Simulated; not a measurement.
## Run report: Zr₆C₆SO₂, geometry relaxation (part 1 of 6)

System: Zr₆C₆SO₂ (slab, 30 atoms in the cell).
Method: DFT PBE+D3(BJ), scalar-relativistic, plane waves, PAW, no spin polarisation.

The structure derives from an entry of the Crystallography Open Database. The input holds or restrains some coordinates. Forces given for the steps count only the free coordinates. It belongs to a series of runs on one base structure; here: 2 SO2 a cell, upright, over a bridge C-Zr site. Figures and captions count atoms from 1; the log counts them from 0 in places.

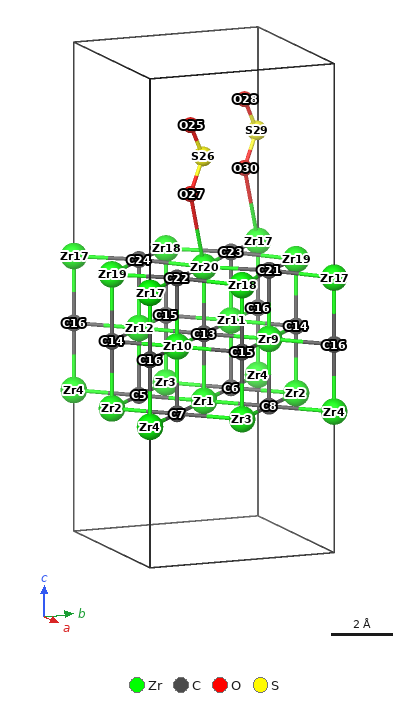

Fig. 1: The structure as given in the input (ball-and-stick view of the cell of the calculation, with the vacuum cut short, seen slightly off an axis; atoms are numbered from 1 in the order of the input). An atom can appear more than once, as a periodic image.

### The input
```yaml
crystal:
  lattice:
    - [6.6085416879, 0.0, 0.0]
    - [0.0, 6.6085416879, 0.0]
    - [0.0, 0.0, 25.0036446412]
  atoms:
    - { symbol: Zr, position: [0.5, 0.5, 0.3199533554] }
    - { symbol: Zr, position: [0.5, 0.0, 0.3199533554] }
    - { symbol: Zr, position: [0.0, 0.5, 0.3199533554] }
    - { symbol: Zr, position: [0.0, 0.0, 0.3199533554] }
    - { symbol: C, position: [0.25, 0.25, 0.3199533554] }
    - { symbol: C, position: [0.25, 0.75, 0.3199533554] }
    - { symbol: C, position: [0.75, 0.25, 0.3199533554] }
    - { symbol: C, position: [0.75, 0.75, 0.3199533554] }
    - { symbol: Zr, position: [0.75, 0.75, 0.4110942394] }
    - { symbol: Zr, position: [0.75, 0.25, 0.4110942394] }
    - { symbol: Zr, position: [0.25, 0.75, 0.4110942394] }
    - { symbol: Zr, position: [0.25, 0.25, 0.4110942394] }
    - { symbol: C, position: [0.5, 0.5, 0.4107122101] }
    - { symbol: C, position: [0.5, 0.0, 0.4107122101] }
    - { symbol: C, position: [0.0, 0.5, 0.4107122101] }
    - { symbol: C, position: [0.0, 0.0, 0.4107122101] }
    - { symbol: Zr, position: [0.0, 0.0, 0.5012568803] }
    - { symbol: Zr, position: [0.0, 0.5, 0.5012568803] }
    - { symbol: Zr, position: [0.5, 0.0, 0.5012568803] }
    - { symbol: Zr, position: [0.5, 0.5, 0.5012568803] }
    - { symbol: C, position: [0.75, 0.75, 0.5038198707] }
    - { symbol: C, position: [0.75, 0.25, 0.5038198707] }
    - { symbol: C, position: [0.25, 0.75, 0.5038198707] }
    - { symbol: C, position: [0.25, 0.25, 0.5038198707] }
    - { symbol: O, position: [0.625, 0.375, 0.7018190053] }
    - { symbol: S, position: [0.5749756671, 0.4636656164, 0.6552137997] }
    - { symbol: O, position: [0.625, 0.375, 0.6086045946] }
    - { symbol: O, position: [1.125, 0.875, 0.7018190053] }
    - { symbol: S, position: [1.0732124775, 0.9626474639, 0.6552137997] }
    - { symbol: O, position: [1.125, 0.875, 0.6086045946] }
basis:
  ecutwfc: 420
kpoints:
  mp_grid: { grid: [3, 3, 1] }
hamiltonian:
  xc: pbe
  dispersion: d3bj
scf:
  occupations: { method: gaussian, width: 0.1 }
output:
  forces: true
  eigenvalues: true
  write_density: true
  write_potential: true
  elf: true
  volumetric_format: npy
relax:
  adjacent_minimum: "off"
  f_tol: 0.04
  max_steps: 100
  constraints: [{ sites: [0, 1, 2, 3, 4, 5, 6, 7] }]
efield:
  axis: 3
  dipole_correction: true
  ramp_width: 0.04
```

Run on 4 threads of Arm Neoverse V1, 24 GiB of memory available, shared host.

Run as:
```bash
dft run input.yaml --threads 4 --pin off --max-ram 10240MiB --backend cpu --events-out ev --progress --plain --runs-dir out
```

### Output
```
Engine: dft, aarch64-unknown-linux-gnu
Pseudopotentials: kind: paw
Pseudopotential: Zr, paw, valence charge 12, recommended cutoff 420 eV (normal), Zr.paw
Pseudopotential: C, paw, valence charge 4, recommended cutoff 420 eV (normal), C.paw
Pseudopotential: O, paw, valence charge 6, recommended cutoff 420 eV (normal), O.paw
Pseudopotential: S, paw, valence charge 6, recommended cutoff 420 eV (normal), S.paw
Functional definition: PBE
  parameter kappa = 0.804
  parameter beta = 0.06672455060314922
  exchange = pbe_x(kappa = kappa, mu = beta*pi^2/3)
  correlation = pbe_c(beta = beta)
Crystal: 30 atoms, lattice volume = 1091.980 Å³
Basis set: ecut = 420 eV, 21307 PW (Γ), exchange–correlation on 90×90×360 points (8 copies of the dense FFT grid, shifted against one another)
Bands: 144, of which v1, the nominal top of the filled ones, is band 114 counted from 1 (113 counted from 0)
Symmetry: 1 space group operations
Space group: P1 (ITA 1), of the structure as read, at distance tolerance 1.0e-4 Å
k-points: 5 of 9 (time reversal used)
Non-local potential: Zr, projectors of the file, l = 0: 3, l = 1: 2, l = 2: 2, l = 3: 2
Non-local potential: C, projectors of the file, l = 0: 2, l = 1: 2, l = 2: 1
Non-local potential: O, projectors of the file, l = 0: 2, l = 1: 2, l = 2: 1
Non-local potential: S, projectors of the file, l = 0: 2, l = 1: 2, l = 2: 2
PAW form: soft (Blöchl's): semilocal exchange-correlation on the pseudo side does not see the compensation charge
PAW one-centre angular grid: Zr, 590 points (default); XC on 64 Gauss nodes
PAW one-centre angular grid: C, 110 points (default); XC on 64 Gauss nodes
PAW one-centre angular grid: O, 110 points (default); XC on 64 Gauss nodes
PAW one-centre angular grid: S, 110 points (default); XC on 64 Gauss nodes
Initial density: superposition of atomic densities (neutral atoms: chi_scale 0, normalization atom), corrected by the library's trained network
Initial wavefunctions: pseudopotential atomic-orbital guess
Functional: x = pbe(κ = 0.804, μ = 0.2195149727645171), c = pbe(β = 0.06672455060314922)
SCF iter   1: F=—  HF=-57304.652832 eV  |F-HF|=—  |Δ(HF+E_count)|=         —  Δρ=4.39e-3  dr2=1.19e0  ethr=1.77e-3  p=-0.584 e·Å  D=-9.67e-2 V/Å  ΔV_dip=2.42 eV  dr2_dipole=4.17e-1  V_vac-E_F(+/−)=5.92/3.50 eV  ⟨swp⟩=9.8  Hψ=3789  notcnv=0  defer=14
efield: sawtooth ramp at fractional position 0.9909 (placed from the atoms, in the widest stretch of the axis that holds none; the zero of the levels goes with the place), width 0.0400; the density the first Hamiltonian is built on has a dipole p = -0.584 e·Å; the dipole correction subtracts the counter field D = -9.67e-2 V/Å, which shifts the + side's vacuum level by +2.42 eV against the − side's; the planar-averaged density in the ramp window peaks in size at 1.8e-5 e/Å³
preconditioner: auto → LDOS  [metal: Δε(μ)=0.105 eV  Ē_g=7.209 eV  σ=0.100 eV  W_gap=0.44  n_scr=156 (ndim 8)  ℏωp=12.5 eV  f_vac=0.567  D(μ)=6.97/eV (n_scr^D=20)  β→1.0]
SCF iter   2: F=—  HF=-57310.205655 eV  |F-HF|=—  |Δ(HF+E_count)|=    5.55e0  Δρ=3.52e-2  dr2=1.15e2  ethr=5.21e-4  p=0.353 e·Å  D=5.85e-2 V/Å  ΔV_dip=-1.46 eV  dr2_dipole=5.20e1  V_vac-E_F(+/−)=2.86/4.32 eV  ⟨swp⟩=5.6  Hψ=1803  notcnv=0  defer=121  recentre
SCF iter   3: F=—  HF=-57304.569595 eV  |F-HF|=—  |Δ(HF+E_count)|=    5.64e0  Δρ=3.40e-3  dr2=1.04e0  ethr=5.21e-4  p=-0.557 e·Å  D=-9.23e-2 V/Å  ΔV_dip=2.31 eV  dr2_dipole=4.04e-1  V_vac-E_F(+/−)=5.81/3.51 eV  ⟨swp⟩=5.6  Hψ=1435  notcnv=0  defer=43
SCF iter   4: F=—  HF=-57304.436867 eV  |F-HF|=—  |Δ(HF+E_count)|=   1.33e-1  Δρ=3.07e-3  dr2=7.64e-1  ethr=4.58e-4  p=-0.460 e·Å  D=-7.62e-2 V/Å  ΔV_dip=1.91 eV  dr2_dipole=2.92e-1  V_vac-E_F(+/−)=5.41/3.50 eV  ⟨swp⟩=2.6  Hψ=856  notcnv=0  defer=47
SCF iter   5: F=—  HF=-57304.290359 eV  |F-HF|=—  |Δ(HF+E_count)|=   1.47e-1  Δρ=2.54e-3  dr2=4.65e-1  ethr=3.35e-4  p=-0.352 e·Å  D=-5.84e-2 V/Å  ΔV_dip=1.46 eV  dr2_dipole=2.01e-1  V_vac-E_F(+/−)=4.96/3.50 eV  ⟨swp⟩=2.4  Hψ=946  notcnv=0  defer=75
SCF iter   6: F=—  HF=-57304.222273 eV  |F-HF|=—  |Δ(HF+E_count)|=   6.81e-2  Δρ=1.68e-3  dr2=2.80e-1  ethr=2.04e-4  p=-0.279 e·Å  D=-4.63e-2 V/Å  ΔV_dip=1.16 eV  dr2_dipole=1.24e-1  V_vac-E_F(+/−)=4.66/3.50 eV  ⟨swp⟩=2.0  Hψ=726  notcnv=0  defer=75
SCF iter   7: F=—  HF=-57304.186619 eV  |F-HF|=—  |Δ(HF+E_count)|=   3.57e-2  Δρ=5.92e-4  dr2=1.76e-2  ethr=1.23e-4  p=-0.224 e·Å  D=-3.71e-2 V/Å  ΔV_dip=0.93 eV  dr2_dipole=6.43e-3  V_vac-E_F(+/−)=4.45/3.52 eV  ⟨swp⟩=1.6  Hψ=833  notcnv=0  defer=92
SCF iter   8: F=—  HF=-57304.210403 eV  |F-HF|=—  |Δ(HF+E_count)|=   2.38e-2  Δρ=2.80e-3  dr2=8.34e-1  ethr=7.73e-6  p=-0.185 e·Å  D=-3.07e-2 V/Å  ΔV_dip=0.77 eV  dr2_dipole=4.21e-1  V_vac-E_F(+/−)=4.37/3.60 eV  ⟨swp⟩=2.6  Hψ=951  notcnv=0  defer=93
SCF iter   9: F=—  HF=-57304.196322 eV  |F-HF|=—  |Δ(HF+E_count)|=   1.41e-2  Δρ=1.84e-3  dr2=3.58e-1  ethr=7.73e-6  p=-0.200 e·Å  D=-3.31e-2 V/Å  ΔV_dip=0.83 eV  dr2_dipole=1.70e-1  V_vac-E_F(+/−)=4.39/3.56 eV  ⟨swp⟩=1.6  Hψ=833  notcnv=0  defer=99
SCF iter  10: F=—  HF=-57304.188151 eV  |F-HF|=—  |Δ(HF+E_count)|=   8.17e-3  Δρ=7.65e-4  dr2=5.82e-2  ethr=7.73e-6  p=-0.233 e·Å  D=-3.86e-2 V/Å  ΔV_dip=0.97 eV  dr2_dipole=2.78e-2  V_vac-E_F(+/−)=4.47/3.51 eV  ⟨swp⟩=2.2  Hψ=876  notcnv=0  defer=99
SCF iter  11: F=—  HF=-57304.185827 eV  |F-HF|=—  |Δ(HF+E_count)|=   2.32e-3  Δρ=1.47e-4  dr2=2.02e-3  ethr=7.73e-6  p=-0.224 e·Å  D=-3.71e-2 V/Å  ΔV_dip=0.93 eV  dr2_dipole=1.03e-3  V_vac-E_F(+/−)=4.45/3.52 eV  ⟨swp⟩=2.4  Hψ=1004  notcnv=0  defer=90
SCF iter  12: F=—  HF=-57304.185768 eV  |F-HF|=—  |Δ(HF+E_count)|=   5.88e-5  Δρ=5.97e-5  dr2=3.28e-4  ethr=8.86e-7  p=-0.222 e·Å  D=-3.69e-2 V/Å  ΔV_dip=0.92 eV  dr2_dipole=1.61e-4  V_vac-E_F(+/−)=4.44/3.52 eV  ⟨swp⟩=1.2  Hψ=654  notcnv=0  defer=90
SCF iter  13: F=-57304.185717 eV  HF=-57304.185758 eV  |F-HF|=4.14e-5  |Δ(HF+E_count)|=   9.33e-6  Δρ=1.80e-5  dr2=2.88e-5  ethr=1.75e-8  p=-0.222 e·Å  D=-3.68e-2 V/Å  ΔV_dip=0.92 eV  dr2_dipole=1.44e-5  V_vac-E_F(+/−)=4.44/3.52 eV  ⟨swp⟩=49.0  Hψ=9267  notcnv=0
SCF 1 converged in 13 iterations: F = -57304.185717 eV  dr2 = 2.88e-5
  greatest PAW one-centre occupation: 0.996 electrons in one spin orbital (limit 2), on the Zr atom at site 17 (counted from 0), in its partial waves of l = 0
relax step   1: F+E_penalty+E_count = -57304.18571712 eV  Δ(F+E_penalty+E_count) = +0.000e0 eV  max|allowed force component| = 8.368e0 eV/Å  Δτ_max = 0.0000 Å  (13 SCF iters, dr2 threshold 4.00e-5 eV, accepted)
Initial density: handed on by an earlier stage of this run
Initial wavefunctions: those handed on with the density
iter 1 solved again at ethr=6.24e-4 eV; its pass at ethr=3.10e-3 eV (dr2=1.42e0 eV) is discarded
SCF iter   1: F=—  HF=-57306.167158 eV  |F-HF|=—  |Δ(HF+E_count)|=         —  Δρ=1.23e-2  dr2=1.44e0  ethr=6.24e-4  p=-0.222 e·Å  D=-3.68e-2 V/Å  ΔV_dip=0.92 eV  dr2_dipole=2.81e-1  V_vac-E_F(+/−)=4.56/3.64 eV  ⟨swp⟩=2.0  Hψ=2510  notcnv=0  defer=93
efield: sawtooth ramp at fractional position 0.9909 (handed on by an earlier solve), width 0.0400; the density the first Hamiltonian is built on has a dipole p = -0.222 e·Å; the dipole correction subtracts the counter field D = -3.68e-2 V/Å, which shifts the + side's vacuum level by +0.92 eV against the − side's; the planar-averaged density in the ramp window peaks in size at 1.3e-6 e/Å³
preconditioner: auto → LDOS  [insulator: Δε(μ)=0.123 eV  Ē_g=7.276 eV  σ=0.100 eV  W_gap=0.50  n_scr=156 (ndim 8)  ℏωp=12.5 eV  f_vac=0.568  D(μ)=13.20/eV (n_scr^D=66)  ε∞_Penn≈4.0  β→1.0]
SCF iter   2: F=—  HF=-57305.982943 eV  |F-HF|=—  |Δ(HF+E_count)|=   1.84e-1  Δρ=4.78e-3  dr2=5.47e-1  ethr=6.24e-4  p=-0.309 e·Å  D=-5.12e-2 V/Å  ΔV_dip=1.28 eV  dr2_dipole=6.52e-2  V_vac-E_F(+/−)=4.83/3.55 eV  ⟨swp⟩=2.8  Hψ=1013  notcnv=0  defer=93
SCF iter   3: F=—  HF=-57305.895933 eV  |F-HF|=—  |Δ(HF+E_count)|=   8.70e-2  Δρ=1.35e-3  dr2=5.09e-2  ethr=2.40e-4  p=-0.298 e·Å  D=-4.94e-2 V/Å  ΔV_dip=1.23 eV  dr2_dipole=4.83e-4  V_vac-E_F(+/−)=4.80/3.56 eV  ⟨swp⟩=2.0  Hψ=1187  notcnv=0  defer=98
SCF iter   4: F=—  HF=-57305.890017 eV  |F-HF|=—  |Δ(HF+E_count)|=   5.92e-3  Δρ=8.07e-4  dr2=1.55e-2  ethr=2.23e-5  p=-0.309 e·Å  D=-5.12e-2 V/Å  ΔV_dip=1.28 eV  dr2_dipole=2.85e-4  V_vac-E_F(+/−)=4.81/3.53 eV  ⟨swp⟩=2.0  Hψ=915  notcnv=0  defer=98
SCF iter   5: F=—  HF=-57305.887614 eV  |F-HF|=—  |Δ(HF+E_count)|=   2.40e-3  Δρ=2.86e-4  dr2=8.88e-4  ethr=6.80e-6  p=-0.306 e·Å  D=-5.06e-2 V/Å  ΔV_dip=1.27 eV  dr2_dipole=1.05e-5  V_vac-E_F(+/−)=4.81/3.54 eV  ⟨swp⟩=2.2  Hψ=994  notcnv=0  defer=99
SCF iter   6: F=—  HF=-57305.887626 eV  |F-HF|=—  |Δ(HF+E_count)|=   1.12e-5  Δρ=2.04e-4  dr2=4.81e-4  ethr=3.89e-7  p=-0.306 e·Å  D=-5.07e-2 V/Å  ΔV_dip=1.27 eV  dr2_dipole=4.67e-6  V_vac-E_F(+/−)=4.81/3.55 eV  ⟨swp⟩=2.0  Hψ=953  notcnv=0  defer=101
SCF iter   7: F=—  HF=-57305.887698 eV  |F-HF|=—  |Δ(HF+E_count)|=   7.20e-5  Δρ=1.16e-4  dr2=1.80e-4  ethr=2.11e-7  p=-0.307 e·Å  D=-5.09e-2 V/Å  ΔV_dip=1.27 eV  dr2_dipole=5.58e-7  V_vac-E_F(+/−)=4.82/3.54 eV  ⟨swp⟩=2.0  Hψ=843  notcnv=0  defer=101
SCF iter   8: F=-57305.887727 eV  HF=-57305.887752 eV  |F-HF|=2.46e-5  |Δ(HF+E_count)|=   5.44e-5  Δρ=7.80e-5  dr2=9.49e-5  ethr=4.39e-8  p=-0.307 e·Å  D=-5.09e-2 V/Å  ΔV_dip=1.27 eV  dr2_dipole=8.42e-6  V_vac-E_F(+/−)=4.82/3.55 eV  ⟨swp⟩=31.4  Hψ=8604  notcnv=0
SCF 2 converged in 8 iterations: F = -57305.887727 eV  dr2 = 9.49e-5
[... from here on the iterations of each SCF are left out, up to the last one ...]
relax step   2: F+E_penalty+E_count = -57305.88772733 eV  Δ(F+E_penalty+E_count) = -1.702e0 eV  max|allowed force component| = 4.339e0 eV/Å  Δτ_max = 0.1950 Å  (8 SCF iters, dr2 threshold 1.00e-4 eV, accepted)
[... from here on the SCF iterations and repeated set-up lines of each step are left out, up to the last step ...]
SCF 3 converged in 8 iterations: F = -57306.614335 eV  dr2 = 7.49e-5
relax step   3: F+E_penalty+E_count = -57306.61433469 eV  Δ(F+E_penalty+E_count) = -7.266e-1 eV  max|allowed force component| = 1.046e0 eV/Å  Δτ_max = 0.1946 Å  (8 SCF iters, dr2 threshold 1.00e-4 eV, accepted)
SCF 4 converged in 9 iterations: F = -57306.801374 eV  dr2 = 2.19e-5
relax step   4: F+E_penalty+E_count = -57306.80137448 eV  Δ(F+E_penalty+E_count) = -1.870e-1 eV  max|allowed force component| = 7.667e-1 eV/Å  Δτ_max = 0.1950 Å  (9 SCF iters, dr2 threshold 6.84e-5 eV, accepted)
SCF 5 converged in 10 iterations: F = -57307.010974 eV  dr2 = 8.52e-6
relax step   5: F+E_penalty+E_count = -57307.01097443 eV  Δ(F+E_penalty+E_count) = -2.096e-1 eV  max|allowed force component| = 7.441e-1 eV/Å  Δτ_max = 0.1950 Å  (10 SCF iters, dr2 threshold 3.67e-5 eV, accepted)
SCF 6 converged in 9 iterations: F = -57307.135730 eV  dr2 = 5.34e-5
relax step   6: F+E_penalty+E_count = -57307.13573008 eV  Δ(F+E_penalty+E_count) = -1.248e-1 eV  max|allowed force component| = 6.440e-1 eV/Å  Δτ_max = 0.1962 Å  (9 SCF iters, dr2 threshold 1.00e-4 eV, accepted)
SCF 7 converged in 8 iterations: F = -57307.210207 eV  dr2 = 7.09e-5
relax step   7: F+E_penalty+E_count = -57307.21020698 eV  Δ(F+E_penalty+E_count) = -7.448e-2 eV  max|allowed force component| = 3.745e-1 eV/Å  Δτ_max = 0.2000 Å  (8 SCF iters, dr2 threshold 1.00e-4 eV, accepted)
SCF 8 converged in 7 iterations: F = -57307.253648 eV  dr2 = 9.03e-6
relax step   8: F+E_penalty+E_count = -57307.25364802 eV  Δ(F+E_penalty+E_count) = -4.344e-2 eV  max|allowed force component| = 4.498e-1 eV/Å  Δτ_max = 0.2000 Å  (7 SCF iters, dr2 threshold 4.74e-5 eV, accepted)
SCF 9 converged in 8 iterations: F = -57307.291007 eV  dr2 = 3.67e-5
relax step   9: F+E_penalty+E_count = -57307.29100650 eV  Δ(F+E_penalty+E_count) = -3.736e-2 eV  max|allowed force component| = 5.425e-1 eV/Å  Δτ_max = 0.2000 Å  (8 SCF iters, dr2 threshold 6.84e-5 eV, accepted)
SCF 10 converged in 7 iterations: F = -57307.336040 eV  dr2 = 8.26e-5
relax step  10: F+E_penalty+E_count = -57307.33603975 eV  Δ(F+E_penalty+E_count) = -4.503e-2 eV  max|allowed force component| = 6.608e-1 eV/Å  Δτ_max = 0.1964 Å  (7 SCF iters, dr2 threshold 1.00e-4 eV, accepted)
SCF 11 converged in 8 iterations: F = -57307.381274 eV  dr2 = 6.78e-5
relax step  11: F+E_penalty+E_count = -57307.38127351 eV  Δ(F+E_penalty+E_count) = -4.523e-2 eV  max|allowed force component| = 4.481e-1 eV/Å  Δτ_max = 0.1954 Å  (8 SCF iters, dr2 threshold 1.00e-4 eV, accepted)
SCF 12 converged in 8 iterations: F = -57307.423010 eV  dr2 = 3.33e-5
relax step  12: F+E_penalty+E_count = -57307.42301013 eV  Δ(F+E_penalty+E_count) = -4.174e-2 eV  max|allowed force component| = 4.917e-1 eV/Å  Δτ_max = 0.1943 Å  (8 SCF iters, dr2 threshold 9.23e-5 eV, accepted)
SCF 13 converged in 7 iterations: F = -57307.455317 eV  dr2 = 6.40e-5
relax step  13: F+E_penalty+E_count = -57307.45531678 eV  Δ(F+E_penalty+E_count) = -3.231e-2 eV  max|allowed force component| = 6.649e-1 eV/Å  Δτ_max = 0.1950 Å  (7 SCF iters, dr2 threshold 1.00e-4 eV, accepted)
SCF 14 converged in 7 iterations: F = -57307.493720 eV  dr2 = 9.54e-5
relax step  14: F+E_penalty+E_count = -57307.49372037 eV  Δ(F+E_penalty+E_count) = -3.840e-2 eV  max|allowed force component| = 3.714e-1 eV/Å  Δτ_max = 0.2000 Å  (7 SCF iters, dr2 threshold 1.00e-4 eV, accepted)
SCF 15 converged in 8 iterations: F = -57307.525833 eV  dr2 = 1.84e-5
relax step  15: F+E_penalty+E_count = -57307.52583332 eV  Δ(F+E_penalty+E_count) = -3.211e-2 eV  max|allowed force component| = 2.517e-1 eV/Å  Δτ_max = 0.1953 Å  (8 SCF iters, dr2 threshold 4.30e-5 eV, accepted)
SCF 16 converged in 8 iterations: F = -57307.555037 eV  dr2 = 1.92e-5
relax step  16: F+E_penalty+E_count = -57307.55503745 eV  Δ(F+E_penalty+E_count) = -2.920e-2 eV  max|allowed force component| = 2.697e-1 eV/Å  Δτ_max = 0.1908 Å  (8 SCF iters, dr2 threshold 1.98e-5 eV, accepted)
SCF 17 converged in 9 iterations: F = -57307.584336 eV  dr2 = 8.71e-6
relax step  17: F+E_penalty+E_count = -57307.58433630 eV  Δ(F+E_penalty+E_count) = -2.930e-2 eV  max|allowed force component| = 2.940e-1 eV/Å  Δτ_max = 0.1982 Å  (9 SCF iters, dr2 threshold 3.34e-5 eV, accepted)
SCF 18 converged in 8 iterations: F = -57307.620654 eV  dr2 = 6.03e-5
relax step  18: F+E_penalty+E_count = -57307.62065437 eV  Δ(F+E_penalty+E_count) = -3.632e-2 eV  max|allowed force component| = 3.005e-1 eV/Å  Δτ_max = 0.1951 Å  (8 SCF iters, dr2 threshold 8.64e-5 eV, accepted)
SCF 19 converged in 8 iterations: F = -57307.667411 eV  dr2 = 7.09e-5
```

The PBE+D3(BJ) relaxation behind this (30 atoms in its input) took 22 min (wall time) on 4 threads of Arm Neoverse V1. The machine was shared with other jobs. The program was a development build.
